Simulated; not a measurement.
# CdS (P6_3mc): the host for defect calculations, part 2 of 2

Aim: the runs on the perfect crystal CdS (P6_3mc) that a defect calculation needs first.

Plane-wave PAW DFT, r2SCAN; relaxation of the host's cell and atoms; PAW set soft_1 (the session's first sound run).

So far. Step 3 (Dielectric tensors of the host): The principal values of the electronic dielectric tensor are 6.29, 6.29 and 6.38. The principal values of the static dielectric tensor are 9.82, 9.82 and 10.49.

## Step 6: Defect free supercell relaxed from its symmetric sites

This cell, the one that will hold the defects, is built from the relaxed host. Its coarser k-points can move the atoms a little, so it is relaxed from the symmetric sites, as the reference for the test of stability.

This step: plane-wave PAW DFT, r2SCAN; relaxation of the defect-free supercell from its symmetric sites; PAW set soft_1.

Contents of pristine.symmetric/input.yaml:

```yaml
crystal:
  lattice:
    - [12.4916781419, -8.65e-08, 0.0]
    - [-6.245838996, 10.81811065, 0.0]
    - [0.0, 0.0, 13.5350159308]
  atoms:
    - { symbol: Cd, position: [0.2222222222, 0.1111111111, 0.2500526124] }
    - { symbol: Cd, position: [0.1111111111, 0.2222222222, 5.26124e-05] }
    - { symbol: S, position: [0.2222222222, 0.1111111111, 0.4384473876] }
    - { symbol: S, position: [0.1111111111, 0.2222222222, 0.1884473876] }
    - { symbol: Cd, position: [0.2222222222, 0.1111111111, 0.7500526124] }
    - { symbol: Cd, position: [0.1111111111, 0.2222222222, 0.5000526124] }
    - { symbol: S, position: [0.2222222222, 0.1111111111, 0.9384473876] }
    - { symbol: S, position: [0.1111111111, 0.2222222222, 0.6884473876] }
    - { symbol: Cd, position: [0.2222222222, 0.4444444444, 0.2500526124] }
    - { symbol: Cd, position: [0.1111111111, 0.5555555556, 5.26124e-05] }
    - { symbol: S, position: [0.2222222222, 0.4444444444, 0.4384473876] }
    - { symbol: S, position: [0.1111111111, 0.5555555556, 0.1884473876] }
    - { symbol: Cd, position: [0.2222222222, 0.4444444444, 0.7500526124] }
    - { symbol: Cd, position: [0.1111111111, 0.5555555556, 0.5000526124] }
    - { symbol: S, position: [0.2222222222, 0.4444444444, 0.9384473876] }
    - { symbol: S, position: [0.1111111111, 0.5555555556, 0.6884473876] }
    - { symbol: Cd, position: [0.2222222222, 0.7777777778, 0.2500526124] }
    - { symbol: Cd, position: [0.1111111111, 0.8888888889, 5.26124e-05] }
    - { symbol: S, position: [0.2222222222, 0.7777777778, 0.4384473876] }
    - { symbol: S, position: [0.1111111111, 0.8888888889, 0.1884473876] }
    - { symbol: Cd, position: [0.2222222222, 0.7777777778, 0.7500526124] }
    - { symbol: Cd, position: [0.1111111111, 0.8888888889, 0.5000526124] }
    - { symbol: S, position: [0.2222222222, 0.7777777778, 0.9384473876] }
    - { symbol: S, position: [0.1111111111, 0.8888888889, 0.6884473876] }
    - { symbol: Cd, position: [0.5555555556, 0.1111111111, 0.2500526124] }
    - { symbol: Cd, position: [0.4444444444, 0.2222222222, 5.26124e-05] }
    - { symbol: S, position: [0.5555555556, 0.1111111111, 0.4384473876] }
    - { symbol: S, position: [0.4444444444, 0.2222222222, 0.1884473876] }
    - { symbol: Cd, position: [0.5555555556, 0.1111111111, 0.7500526124] }
    - { symbol: Cd, position: [0.4444444444, 0.2222222222, 0.5000526124] }
    - { symbol: S, position: [0.5555555556, 0.1111111111, 0.9384473876] }
    - { symbol: S, position: [0.4444444444, 0.2222222222, 0.6884473876] }
    - { symbol: Cd, position: [0.5555555556, 0.4444444444, 0.2500526124] }
    - { symbol: Cd, position: [0.4444444444, 0.5555555556, 5.26124e-05] }
    - { symbol: S, position: [0.5555555556, 0.4444444444, 0.4384473876] }
    - { symbol: S, position: [0.4444444444, 0.5555555556, 0.1884473876] }
    - { symbol: Cd, position: [0.5555555556, 0.4444444444, 0.7500526124] }
    - { symbol: Cd, position: [0.4444444444, 0.5555555556, 0.5000526124] }
    - { symbol: S, position: [0.5555555556, 0.4444444444, 0.9384473876] }
    - { symbol: S, position: [0.4444444444, 0.5555555556, 0.6884473876] }
    - { symbol: Cd, position: [0.5555555556, 0.7777777778, 0.2500526124] }
    - { symbol: Cd, position: [0.4444444444, 0.8888888889, 5.26124e-05] }
    - { symbol: S, position: [0.5555555556, 0.7777777778, 0.4384473876] }
    - { symbol: S, position: [0.4444444444, 0.8888888889, 0.1884473876] }
    - { symbol: Cd, position: [0.5555555556, 0.7777777778, 0.7500526124] }
    - { symbol: Cd, position: [0.4444444444, 0.8888888889, 0.5000526124] }
    - { symbol: S, position: [0.5555555556, 0.7777777778, 0.9384473876] }
    - { symbol: S, position: [0.4444444444, 0.8888888889, 0.6884473876] }
    - { symbol: Cd, position: [0.8888888889, 0.1111111111, 0.2500526124] }
    - { symbol: Cd, position: [0.7777777778, 0.2222222222, 5.26124e-05] }
    - { symbol: S, position: [0.8888888889, 0.1111111111, 0.4384473876] }
    - { symbol: S, position: [0.7777777778, 0.2222222222, 0.1884473876] }
    - { symbol: Cd, position: [0.8888888889, 0.1111111111, 0.7500526124] }
    - { symbol: Cd, position: [0.7777777778, 0.2222222222, 0.5000526124] }
    - { symbol: S, position: [0.8888888889, 0.1111111111, 0.9384473876] }
    - { symbol: S, position: [0.7777777778, 0.2222222222, 0.6884473876] }
    - { symbol: Cd, position: [0.8888888889, 0.4444444444, 0.2500526124] }
    - { symbol: Cd, position: [0.7777777778, 0.5555555556, 5.26124e-05] }
    - { symbol: S, position: [0.8888888889, 0.4444444444, 0.4384473876] }
    - { symbol: S, position: [0.7777777778, 0.5555555556, 0.1884473876] }
    - { symbol: Cd, position: [0.8888888889, 0.4444444444, 0.7500526124] }
    - { symbol: Cd, position: [0.7777777778, 0.5555555556, 0.5000526124] }
    - { symbol: S, position: [0.8888888889, 0.4444444444, 0.9384473876] }
    - { symbol: S, position: [0.7777777778, 0.5555555556, 0.6884473876] }
    - { symbol: Cd, position: [0.8888888889, 0.7777777778, 0.2500526124] }
    - { symbol: Cd, position: [0.7777777778, 0.8888888889, 5.26124e-05] }
    - { symbol: S, position: [0.8888888889, 0.7777777778, 0.4384473876] }
    - { symbol: S, position: [0.7777777778, 0.8888888889, 0.1884473876] }
    - { symbol: Cd, position: [0.8888888889, 0.7777777778, 0.7500526124] }
    - { symbol: Cd, position: [0.7777777778, 0.8888888889, 0.5000526124] }
    - { symbol: S, position: [0.8888888889, 0.7777777778, 0.9384473876] }
    - { symbol: S, position: [0.7777777778, 0.8888888889, 0.6884473876] }
basis:
  ecutwfc: 500
  xc_grid: 2
hamiltonian:
  xc: r2scan
  pseudopotentials: { kind: paw, paw: { folder: soft_1 } }
kpoints:
  mp_grid: { grid: [1, 1, 1], shift: [0.25, 0.25, 0.25] }
scf:
  occupations: { method: fermi_dirac, width: 0.01 }
  max_iter: 80
output:
  forces: true
relax:
  f_tol: 0.01
  max_steps: 60
  escape_saddle: false
checkpoint:
  write: "../pristine.symmetric.run"
  compress: false
  write_wavefunctions: false
  write_every: 100000
```

Started as:

```console
$ dft run input.yaml --threads 32 --pin off --max-ram 56524MiB --backend cuda --events-out ev --progress --plain --runs-dir out --max-vram 78GiB
```

What it wrote:

```text
[...]
Crystal: 72 atoms, lattice volume = 1829.073 Å³
Basis set: ecut = 500 eV, 46549 PW (Γ), exchange–correlation on 192×192×200 points (8 copies of the dense FFT grid, shifted against one another)
Bands: 562, of which v1, the nominal top of the filled ones, is band 468 counted from 1 (467 counted from 0)
[...]
k-points: 1
[...]
SCF iter   7: F=-330325.102042 eV  HF=-330325.102041 eV  |F-HF|=9.89e-7  |Δ(HF+E_count)|=   3.29e-5  Δρ=9.11e-6  dr2=1.90e-6  dr2_τ=7.46e-8  ethr=2.67e-10  ⟨swp⟩=3.0  Hψ=2114  notcnv=0
SCF 1 converged in 7 iterations: F = -330325.102042 eV  dr2 = 1.90e-6
[...]
relax step   1: F+E_penalty+E_count = -330325.10204164 eV  Δ(F+E_penalty+E_count) = +0.000e0 eV  max|allowed force component| = 1.741e-2 eV/Å  Δτ_max = 0.0000 Å  (7 SCF iters, dr2 threshold 2.50e-6 eV [...]
[...]
SCF iter   1: F=—  HF=-330325.050912 eV  |F-HF|=—  |Δ(HF+E_count)|=         —  Δρ=4.18e-4  dr2=1.97e-3  dr2_τ=7.17e-2  ethr=1.75e-7  ⟨swp⟩=3.0  Hψ=1593  notcnv=0  defer=70
automatic band count: iteration 1 solves 542 bands in place of 562: the levels show a gap, and the empty bands left out lie too high to hold charge; the band table lists the bands solved (type scf.n_e [...]
[...]
relax step   2: F+E_penalty+E_count = -330325.10455397 eV  Δ(F+E_penalty+E_count) = -2.512e-3 eV  max|allowed force component| = 7.701e-3 eV/Å  Δτ_max = 0.0043 Å  (6 SCF iters, accepted)
[...]
SCF 3 converged in 2 iterations: F = -330325.104554 eV  dr2 = 1.07e-8
SCF converged after 2 iterations
[...]
```

Wall time 3 s (1 × NVIDIA GB200 with 32 threads of Arm Neoverse V2, shared host); peak memory 1.6 GiB; 9.5 s of CPU time.

No atom moved by 0.005 Å in the relaxation.

## Step 7: Defect free supercell relaxed from displaced atoms

This step: plane-wave PAW DFT, r2SCAN; relaxation of the defect-free supercell from random displacements, a test of the host's stability; PAW set soft_1.

pristine.rattled/input.yaml, as its differences from pristine.symmetric/input.yaml of step 6:

```diff
@@ -93,6 +93,6 @@
   f_tol: 0.01
-  max_steps: 60
-  escape_saddle: false
+  max_steps: 120
+  random_displacement: { amplitude: 0.08, seed: 1548 }
 checkpoint:
-  write: "../pristine.symmetric.run"
+  write: "../pristine.rattled.run"
   compress: false
```

What it wrote:

```text
[...]
Crystal: 72 atoms, lattice volume = 1829.073 Å³
Basis set: ecut = 500 eV, 46549 PW (Γ), exchange–correlation on 192×192×200 points (8 copies of the dense FFT grid, shifted against one another)
Bands: 562, of which v1, the nominal top of the filled ones, is band 468 counted from 1 (467 counted from 0)
[...]
k-points: 1
[...]
SCF 1 converged in 8 iterations: F = -330323.423868 eV  dr2 = 6.51e-7
[...]
relax step   1: F+E_penalty+E_count = -330323.42386831 eV  Δ(F+E_penalty+E_count) = +0.000e0 eV  max|allowed force component| = 1.141e0 eV/Å  Δτ_max = 0.0000 Å  (8 SCF iters, dr2 threshold 2.50e-6 eV, [...]
[...]
relax step   6: F+E_penalty+E_count = -330325.10543443 eV  Δ(F+E_penalty+E_count) = -1.552e-4 eV  max|allowed force component| = 7.332e-3 eV/Å  Δτ_max = 0.0101 Å  (7 SCF iters, accepted)
[...]
SCF 7 converged in 2 iterations: F = -330325.105434 eV  dr2 = 9.29e-9
[...]
SCF converged after 2 iterations
[...]
```

Run time: 5.9 s. Hardware: 1 × NVIDIA GB200 with 32 threads; peak memory 1.6 GiB.

The steps of the relaxation:

| step | energy less that of the first step (eV) | largest force component (eV/Å) |
| --- | --- | --- |
| 1 | 0.0000 | 1.1410 |
| 2 | -1.5033 | 0.3619 |
| 3 | -1.6809 | 0.0120 |
| 4 | -1.6809 | 0.0121 |
| 5 | -1.6814 | 0.0102 |
| 6 | -1.6816 | 0.0073 |

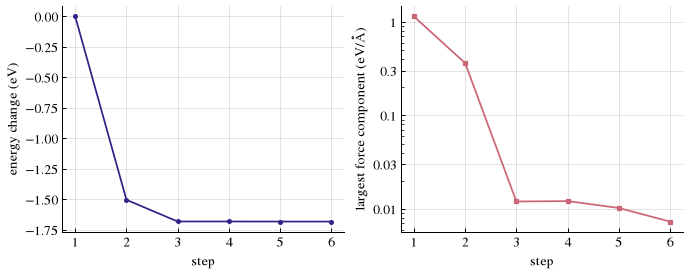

Energy and largest force along the relaxation.

The relaxation ends 23 meV an atom lower than the displaced start, with a largest force component of 0.0073 eV/Å.

## Step 8: What came out

```yaml
primitive_cell_vectors_lengths: 4.164, 4.164, 6.768 Å
electronic_dielectric_constant: principal values (6.29, 6.29, 6.38)
static_dielectric_constant: principal values (9.82, 9.82, 10.49)
gap_on_the_k_mesh_of_the_response_run_pbesol: 1.03 eV
supercell_relaxed_in_its_symmetry_less_the_displaced_and_relaxed_one: 0.001 eV
energy_an_atom_at_one_point_at_less_that_on_the_dense_mesh: -0.011 eV
```

What this shows: Step 7: The energy fell by 1.682 eV from the randomly displaced start; against the sites as typed, Cd9 ends farthest off, by 0.01 Å, once the mean shift is taken out. The displaced cell ends within 0.01 eV of the symmetric one relaxed in its symmetry, so no lower structure shows in this supercell. The k-mesh can miss the band edges, so this gap is an upper bound at this level. All at zero temperature.

[Logs are printed without paths, hosts, clocks, repeated set-up lines and the standing remarks that a program may print on its own settings, such as how far it seeks lower states.]

[Hosts, paths, dates, database ids (printed as entryN), source tags and the programs' standing remarks are cut or masked in the printed files.]

[Runs of the host that timed out are not shown.]

[For some hosts the program warned that the k-mesh of the response run may be too coarse for force constants and the static dielectric constant; such warnings are not always shown.]

[The program warned that the k-mesh of a response run behind this text may be too coarse: force constants, and the static dielectric constant and all else formed from them, are not shown converged.]
